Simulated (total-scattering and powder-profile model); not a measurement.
# How small crystallites broaden the lines of Ni₃Se₄

Ni₃Se₄ (space group C2/m, No. 12), with a = 12.142 Å, b = 3.633 Å, c = 6.190 Å and β = 120.6°. The lines were simulated for Cu Kα₁ radiation with everything equal but the crystallites: large ones, ones of 30 nm and 5 nm, and ones with a microstrain of 0.1 %. The left panel shows the shape that the simulation gives one line, without its neighbours; the right one shows the widths of all lines.

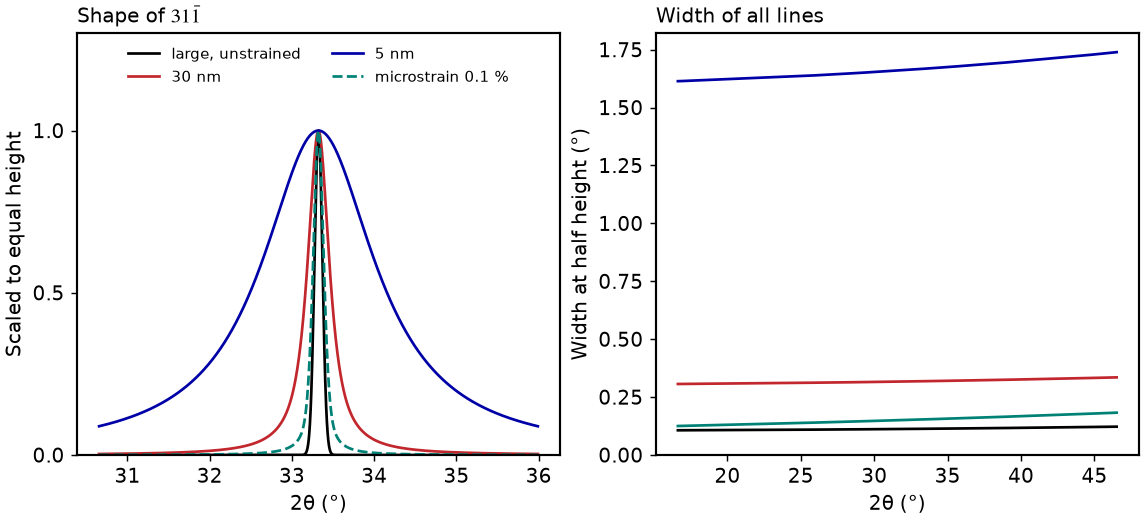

(311̄) at 33.3° is 0.113° wide for large, unstrained crystallites, which is the instrument's share, and 1.667° for crystallites of 5 nm. Scherrer's formula D = 0.9λ/(β cos θ), with the difference of 1.554° as β, gives 5.3 nm, close to the 5 nm put in. Microstrain, a spread of the lattice constants, broadens lines by 4ε tan θ and so acts most at high angles (0.125° to 0.183° wide over this range at 0.1 %), while the size broadens them by 1/cos θ, nearly evenly at low angles. That difference tells the two apart.
